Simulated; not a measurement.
**Geometry relaxation, with input and output: Zr2Au**

System: Zr2Au (I4/mmm, 3 atoms in the cell).
Method: DFT r2SCAN, scalar-relativistic, plane waves, PAW, no spin polarisation.

The structure derives from an entry of the Crystallography Open Database. It belongs to a series of runs on one base structure; here: the database's cell, atoms relaxed. Figures and captions count atoms from 1; the log counts them from 0 in places.

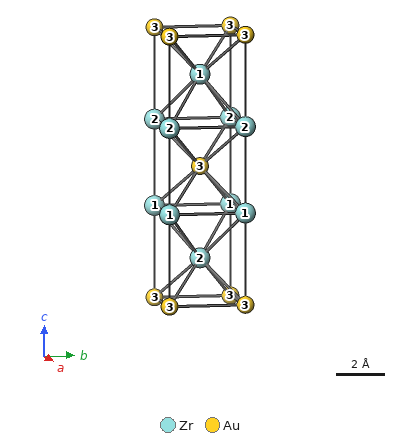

**Figure 1.** The input geometry (ball-and-stick view of the cell 2 times as large as that of the calculation, set on its symmetry axes, seen slightly off an axis; atoms are numbered from 1 in the order of the input). An atom can appear more than once, as a periodic image.

Results in brief:

| quantity | value |
| --- | --- |
| outcome | converged |
| space group (tolerance 0.01 Å) | I4/mmm (139) |
| electrons treated | 43 |
| free energy | −21554.9145 eV |
| Fermi energy | 16.641 eV |
| gap on the k-point mesh | none (metallic) |
| pressure | 4.02 GPa |
| final volume | 61.56 Å³ |
| largest force (length of the vector) at the end | 0.008 eV/Å |
| final cell | a = 6.198 Å, b = 6.198 Å, c = 6.198 Å, α = 149.39°, β = 149.39°, γ = 43.84° |
| hardware | 1 thread of Arm Neoverse V1, 24 GiB of memory available, shared host |
| wall time | 3.3 min |
| peak memory | 1 GiB |

Remarks:

The program warns: the SCF threshold is looser than advised for the printed stress. Spin–orbit coupling is left out, which matters for Au.

The input:
```yaml
crystal:
  lattice:
    - [-1.636, 1.636, 5.75]
    - [1.636, -1.636, 5.75]
    - [1.636, 1.636, -5.75]
  atoms:
    - { symbol: Zr, position: [0.34, 0.34, 0.0] }
    - { symbol: Zr, position: [0.66, 0.66, 0.0] }
    - { symbol: Au, position: [0.0, 0.0, 0.0] }
basis:
  ecutwfc: 500
kpoints:
  mp_grid: { grid: [18, 18, 18] }
hamiltonian:
  xc: r2scan
scf:
  occupations: { method: gaussian, width: 0.1 }
output:
  forces: true
  stress: true
  eigenvalues: true
relax:
  adjacent_minimum: "off"
  f_tol: 0.01
  max_steps: 40
```

Command:
```bash
dft run input.yaml --threads 1 --pin off --max-ram 2560MiB --backend cpu --events-out ev --progress --plain --runs-dir out
```

What the program printed:
```
Warning: output.stress: scf.convergence.dr2_threshold = 1e-7 eV (the SCF's general default) is looser than the 3e-10 eV advised for a printed stress (1e-10 eV for each atom of the cell: 3). What an SCF threshold leaves in a stress goes as its square root, and in the free energy as the threshold itself, and one threshold admits the most on a small cell: of the crystals measured, under no hybrid functional and no lock of the moments, on runs that ended without the residual-converged pass, on stresses that held no estimate of that error, the worst erred by over 100 MPa in a component at 1e-7 eV an atom and by under 5 at 1e-10. Every solve of this run answers to scf.convergence.dr2_threshold, and the tensor of one is reported: a single SCF on the reported geometry and on this run's grids (its basis.xc_grid and basis.ecutrho_ratio typed), with scf.convergence.dr2_threshold at 3e-10 eV or tighter, prints it and tightens no other solve. Else set scf.convergence.dr2_threshold to 3e-10 eV or tighter. The threshold is an SCF's pass mark: one that does not reach it within its budget of iterations ends unconverged, or closes short of it on a stop that the run arms, and scf.convergence.dr2_threshold's page says what that costs each kind of run
basis.fft_grid_basis auto: the FFT boxes are laid along the combinations [[1, 0, 1], [0, 1, 1], [0, 0, 1]] of the cell's own vectors, 3.272, 3.272 and 6.198 Å long. The dense box has 24×24×48 points. Along the cell's own vectors, as sized, it would have 48×48×48, 4.00 times as many. Of the 16 symmetry operations that the crystal satisfies within crystal.symmetry.tolerance (time reversal apart; of a slab, those that keep its plane) the dense box along the cell's own vectors carries 16, and the one as laid loses 12 of those. basis.fft_grid_basis: typed keeps the cell's own vectors: state it where this run's energies or levels are differenced outside the engine with another run's, or held beside a run that keeps those vectors.
Engine: dft, aarch64-unknown-linux-gnu
Pseudopotentials: kind: paw
Pseudopotential: Zr, paw, valence charge 12, recommended cutoff 500 eV (meta_gga), Zr.paw
Pseudopotential: Au, paw, valence charge 19, recommended cutoff 500 eV (meta_gga), Au.paw
Functional definition: r2SCAN
  parameter k0 = 0.174
  parameter k1 = 0.065
  parameter a1 = 4.9479
  exchange = r2scan_x(k0 = k0, k1 = k1, a1 = a1)
  correlation = r2scan_c
Crystal: 3 atoms, lattice volume = 61.559 Å³
Basis set: ecut = 500 eV, 1565 PW (Γ), FFT grids on a1+a3, a2+a3, a3, exchange–correlation on 96×96×192 points (64 copies of the dense FFT grid, shifted against one another)
Bands: 26, of which v1, the nominal top of the filled ones, is band 22 counted from 1 (21 counted from 0)
Symmetry: 16 space group operations
Space group: I4/mmm (ITA 139), of the structure as read, at distance tolerance 3.9e-5 Å
k-points: 480 of 5832
Non-local potential: Zr, projectors of the file, l = 0: 3, l = 1: 2, l = 2: 2, l = 3: 2
Non-local potential: Au, projectors of the file, l = 0: 3, l = 1: 2, l = 2: 2, l = 3: 1
PAW form: soft (Blöchl's): semilocal exchange-correlation on the pseudo side does not see the compensation charge
PAW frozen core: Zr, regenerated for the run's functional (the file was generated under x = pbe(κ = 0.804, μ = 0.2195149727645171), c = pbe(β = 0.06672455060314922))
PAW frozen core: Au, regenerated for the run's functional (the file was generated under x = pbe(κ = 0.804, μ = 0.2195149727645171), c = pbe(β = 0.06672455060314922))
PAW one-centre angular grid: Zr, 590 points (default); XC on 160 Gauss nodes
PAW one-centre angular grid: Au, 590 points (default); XC on 160 Gauss nodes
Initial density: superposition of atomic densities (neutral atoms: chi_scale 0, normalization atom), corrected by the library's trained network
Initial wavefunctions: pseudopotential atomic-orbital guess
Functional: x = r2scan, c = r2scan; τ floored in thin density (d = 2e-4 eV/Å³)
SCF iter   1: F=—  HF=-21554.864094 eV  |F-HF|=—  |Δ(HF+E_count)|=         —  Δρ=1.21e-2  dr2=1.77e-1  dr2_τ=3.51e-2  ethr=1.77e-3  ⟨swp⟩=4.4  Hψ=42847  notcnv=0
preconditioner: auto → Kerker (q_TF=auto, 2.570 Å⁻¹)  [metal: Δε(μ)=0.010 eV  Ē_g=5.710 eV  σ=0.100 eV  W_gap=0.06  n_scr=20 (ndim 8)  ℏωp=20.6 eV  f_vac=0.000  D(μ)=1.20/eV (n_scr^D=2)]
SCF iter   2: F=—  HF=-21554.914691 eV  |F-HF|=—  |Δ(HF+E_count)|=   5.06e-2  Δρ=5.96e-3  dr2=3.61e-2  dr2_τ=2.75e-3  ethr=4.12e-4  ⟨swp⟩=2.3  Hψ=21806  notcnv=0  defer=138
SCF iter   3: F=—  HF=-21554.913762 eV  |F-HF|=—  |Δ(HF+E_count)|=   9.29e-4  Δρ=2.19e-3  dr2=3.39e-3  dr2_τ=2.84e-4  ethr=8.40e-5  ⟨swp⟩=2.1  Hψ=16058  notcnv=0  defer=138
SCF iter   4: F=—  HF=-21554.914424 eV  |F-HF|=—  |Δ(HF+E_count)|=   6.62e-4  Δρ=5.40e-4  dr2=1.70e-4  dr2_τ=1.48e-5  ethr=7.88e-6  ⟨swp⟩=3.0  Hψ=22988  notcnv=0  defer=138
SCF iter   5: F=—  HF=-21554.914519 eV  |F-HF|=—  |Δ(HF+E_count)|=   9.48e-5  Δρ=1.38e-4  dr2=1.16e-5  dr2_τ=1.05e-6  ethr=3.94e-7  ⟨swp⟩=2.0  Hψ=16885  notcnv=0  defer=138
SCF iter   6: F=-21554.914524 eV  HF=-21554.914524 eV  |F-HF|=3.20e-7  |Δ(HF+E_count)|=   5.56e-6  Δρ=3.28e-5  dr2=1.15e-6  dr2_τ=6.85e-8  ethr=5.81e-9  ⟨swp⟩=7.5  Hψ=57734  notcnv=0
SCF 1 converged in 6 iterations: F = -21554.914524 eV  dr2 = 1.15e-6
  greatest PAW one-centre occupation: 1.003 electrons in one spin orbital (limit 2), on the Au atom at site 2 (counted from 0), in its partial waves of l = 0
relax step   1: F+E_penalty+E_count = -21554.91452381 eV  Δ(F+E_penalty+E_count) = +0.000e0 eV  max|allowed force component| = 6.981e-3 eV/Å  Δτ_max = 0.0000 Å  (6 SCF iters, dr2 threshold 2.50e-6 eV, accepted)
Initial density: handed on by an earlier stage of this run
Initial wavefunctions: those handed on with the density
iter 1 solved again at ethr=2.68e-9 eV; its pass at ethr=3.10e-3 eV (dr2=1.15e-6 eV) is discarded
SCF iter   1: F=—  HF=-21554.914524 eV  |F-HF|=—  |Δ(HF+E_count)|=         —  Δρ=3.28e-5  dr2=1.15e-6  dr2_τ=6.85e-8  ethr=2.68e-9  ⟨swp⟩=1.0  Hψ=36493  notcnv=0
preconditioner: auto → Kerker (q_TF=auto, 2.570 Å⁻¹)  [metal: Δε(μ)=0.011 eV  Ē_g=5.519 eV  σ=0.100 eV  W_gap=0.06  n_scr=20 (ndim 8)  ℏωp=20.6 eV  f_vac=0.000  D(μ)=1.15/eV (n_scr^D=2)]
SCF iter   2: F=—  HF=-21554.914524 eV  |F-HF|=—  |Δ(HF+E_count)|=   1.72e-7  Δρ=2.13e-5  dr2=4.48e-7  dr2_τ=1.47e-8  ethr=2.68e-9  ⟨swp⟩=1.0  Hψ=12343  notcnv=0
SCF iter   3: F=-21554.914524 eV  HF=-21554.914524 eV  |F-HF|=4.95e-9  |Δ(HF+E_count)|=   1.18e-7  Δρ=5.87e-6  dr2=3.77e-8  dr2_τ=3.20e-9  ethr=2.33e-10  ⟨swp⟩=3.1  Hψ=47659  notcnv=0
SCF 2 converged in 3 iterations: F = -21554.914524 eV  dr2 = 3.77e-8
relax step   2: F+E_penalty+E_count = -21554.91452441 eV  Δ(F+E_penalty+E_count) = -6.061e-7 eV  max|allowed force component| = 7.554e-3 eV/Å  Δτ_max = 0.0000 Å  (3 SCF iters, accepted)
iter 1 solved again at ethr=8.76e-11 eV; its pass at ethr=3.10e-3 eV (dr2=3.77e-8 eV) is discarded
SCF iter   1: F=—  HF=-21554.914524 eV  |F-HF|=—  |Δ(HF+E_count)|=         —  Δρ=5.87e-6  dr2=3.77e-8  dr2_τ=3.20e-9  ethr=8.76e-11  ⟨swp⟩=1.0  Hψ=52333  notcnv=0
SCF iter   2: F=-21554.914524 eV  HF=-21554.914524 eV  |F-HF|=5.46e-11  |Δ(HF+E_count)|=   4.91e-9  Δρ=4.19e-6  dr2=1.75e-8  dr2_τ=3.71e-10  ethr=8.76e-11  ⟨swp⟩=3.2  Hψ=33341  notcnv=0
SCF 3 converged in 2 iterations: F = -21554.914524 eV  dr2 = 1.75e-8
```

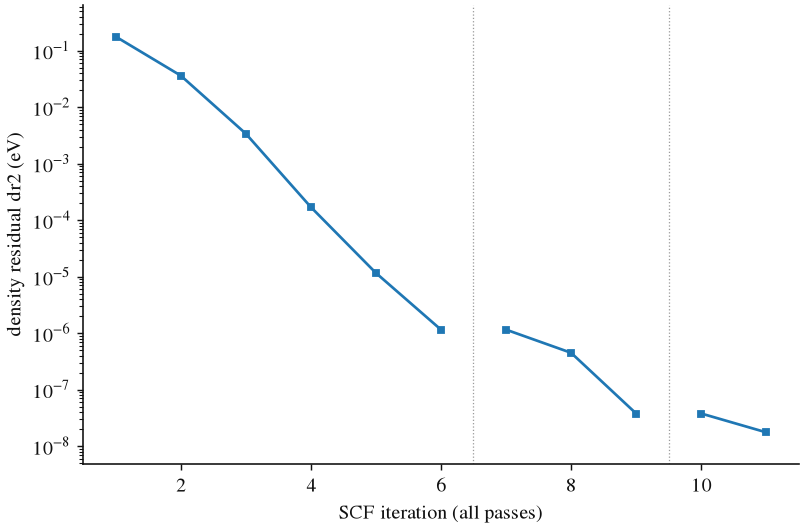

**Figure 2.** Convergence of the self-consistent field: density residual dr2 against the SCF iteration. Dotted lines part the SCF passes that the log prints in full.

```
SCF converged after 2 iterations
Free energy (F): -21554.914524 eV
Harris-Foulkes:  -21554.914524 eV  (|F-HF|=5.46e-11)
Internal energy: -21554.908765 eV  (E = F + TS)
E sigma→0 (E₀):  -21554.911645 eV
Entropy (-TS):   -0.005760 eV (-1.920 meV/atom)
Fermi energy:    16.640524 eV
--- Per-component energies (eV) ---
  E_band       = -473.881915
  E_kinetic    = 1270.446816
  E_local      = -3459.930807  (includes V_loc(G=0)·N_el)
  E_nonlocal   = 230.683296
  E_hartree    = 1352.556337
  E_xc         = -531.162590
  E_vxc        = -731.984672  (∫ρ·V_xc dr)
  E_paw        = -15671.035608  (= ΣΔE_a)
  E_vpaw       = -534.632073  (= ΣTr[D̂ρ^β])
  E_aug_tail   = 0.000773  (compensation charges beyond the density's cutoff)
  E_vtau       = 46.420708  (kinetic-family band-sum trace: ∫τ·v_τ [+ j·A + Jᵃ·Aᵃ] dr)
  E_ewald      = -4745.961174
  E_core_change = -0.505807  (= ΣΔE_core)
  E_smearing   = -0.005760  (= −TS)
  E_closure    = 0.000000  (closes the sum)
  Σ components = -21554.914524   (vs F -21554.914524, Δ=0.00e0)
--- Forces (eV/Å), atoms counted from 1 ---
  atom   1  Zr     0.00000000     0.00000000     0.00758746
  atom   2  Zr     0.00000000     0.00000000    -0.00758746
  atom   3  Au    -0.00000000     0.00000000    -0.00000000
  max |Σ_I F_I| component: 1.73e-18 eV/Å
--- Stress (GPa, compression-positive) ---
        3.900676       0.000000       0.000000
        0.000000       3.900676       0.000000
       -0.000000       0.000000       4.252067
  P = ⅓ Tr σ = 4.0178 GPa (40.178 kbar)
--- Band table (eV; the first three rows and the last of 480) ---
  k-point 0: bands = ["-91.9968", "-42.8169", "-42.8169", "-42.7791", "-34.1346", "-33.9858", "-11.7425", "-11.3185", "-11.3185", "-11.1281", "-11.0545", "-11.0545", "8.4232", "10.1943", "10.5718", "11.6220", "11.6220", "12.0134", "13.2139", "14.5739", "15.9487", "17.3716", "18.4262", "18.4262", "19.3313", "19.3313"]
  k-point 1: bands = ["-91.9968", "-42.8177", "-42.8177", "-42.7789", "-34.1300", "-33.9856", "-11.7370", "-11.3406", "-11.3333", "-11.1132", "-11.0736", "-11.0642", "8.5438", "10.2419", "10.6229", "11.5755", "11.5827", "11.9638", "13.3599", "14.6651", "15.8444", "17.3892", "18.1418", "18.3831", "18.7558", "19.3403"]
  k-point 2: bands = ["-91.9967", "-42.8200", "-42.8199", "-42.7785", "-34.1169", "-33.9852", "-11.7226", "-11.3879", "-11.3758", "-11.1261", "-11.0921", "-11.0865", "8.8938", "10.3837", "10.7633", "11.4597", "11.4788", "11.8175", "13.7518", "14.9091", "15.5917", "17.4264", "17.7373", "18.2919", "18.3925", "19.1899"]
  k-point 479: bands = ["-91.9968", "-42.8169", "-42.8169", "-42.7791", "-34.1282", "-33.9923", "-11.6549", "-11.3203", "-11.3203", "-11.2246", "-11.0524", "-11.0524", "9.0504", "10.1434", "10.5925", "11.6181", "11.6181", "11.6791", "12.0182", "15.0618", "15.9766", "16.7694", "17.5683", "17.5683", "19.8130", "19.8932"]
--- Relaxed structure (2 steps of the walk, 2 accepted, 0 SCFs on fresh bases) ---
  F+E_penalty+E_count = -21554.91452441 eV   max|allowed force component| = 7.554e-3 eV/Å
  atoms:
    - { symbol: Zr, position: [0.34, 0.34, 0.0] }
    - { symbol: Zr, position: [0.66, 0.66, 0.0] }
    - { symbol: Au, position: [0.0, 0.0, 0.0] }
```

Trajectory as extended XYZ (Å, eV, eV/Å), 2 frames, from step=1 to step=2:
```
3
Lattice="-1.6360 1.6360 5.7500 1.6360 -1.6360 5.7500 1.6360 1.6360 -5.7500" Properties=species:S:1:pos:R:3:forces:R:3 step=1 energy=-21554.91452
Zr    0.0000    0.0000    3.9100    0.0000   0.0000   0.0070
Zr    0.0000    0.0000    7.5900    0.0000   0.0000  -0.0070
Au    0.0000    0.0000    0.0000    0.0000   0.0000   0.0000
3
Lattice="-1.6360 1.6360 5.7500 1.6360 -1.6360 5.7500 1.6360 1.6360 -5.7500" Properties=species:S:1:pos:R:3:forces:R:3 step=2 energy=-21554.91452
Zr    0.0000    0.0000    3.9100    0.0000   0.0000   0.0076
Zr    0.0000    0.0000    7.5900    0.0000   0.0000  -0.0076
Au    0.0000    0.0000    0.0000    0.0000   0.0000   0.0000
```
